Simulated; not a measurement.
# Monte Carlo simulation of the spins in NaNiO₂

NaNiO₂, trigonal, space group R3̄m (No. 166), with a = 2.945 Å and c = 15.519 Å. Classical Heisenberg spins (512 of them), simulated by Monte Carlo with exchange couplings computed with PBEsol with a Hubbard term (U − J = 6.0 eV on Ni, a chosen value on which the result depends).

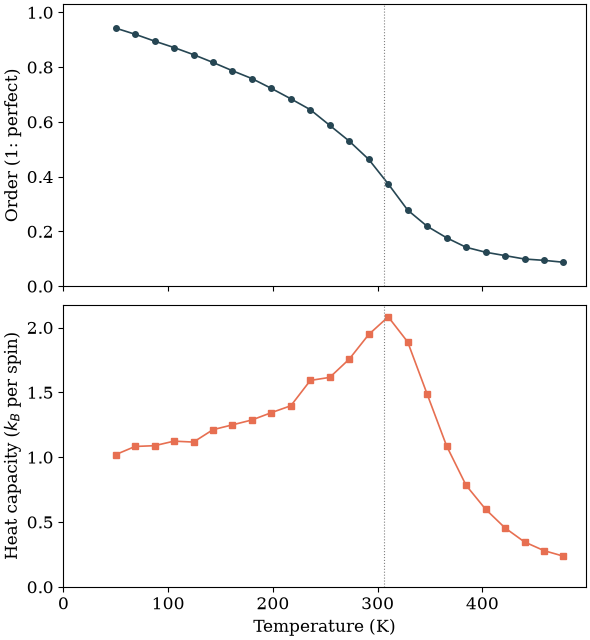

The heat capacity peaks near 306 K, where the ferromagnetic order breaks down; the grid of temperatures makes this uncertain by some 19 K. Mean-field theory with the same couplings puts the transition at 413 K, about 40 % higher, because it leaves out the fluctuations of neighbouring spins. Couplings and temperature belong to the order that was computed; the real material may order differently. Above the peak a little order remains because the simulated piece of crystal is finite, and the scatter of the points is statistical. Towards low temperature the heat capacity tends to one k_B per spin, not to zero: the spins are classical vectors.

The structure is taken as given: this run doesn't tell whether it is the form that the compound takes at room conditions.

The run (SCF, exchange couplings and bands, from a saved state, PBEsol+U, spin-polarised, NaNiO2, 4 atoms, k-mesh 10×10×10, cutoff 420 eV) took 5 min on 4 threads of Arm Neoverse N1, shared host. The earlier runs whose files it reads are not counted.
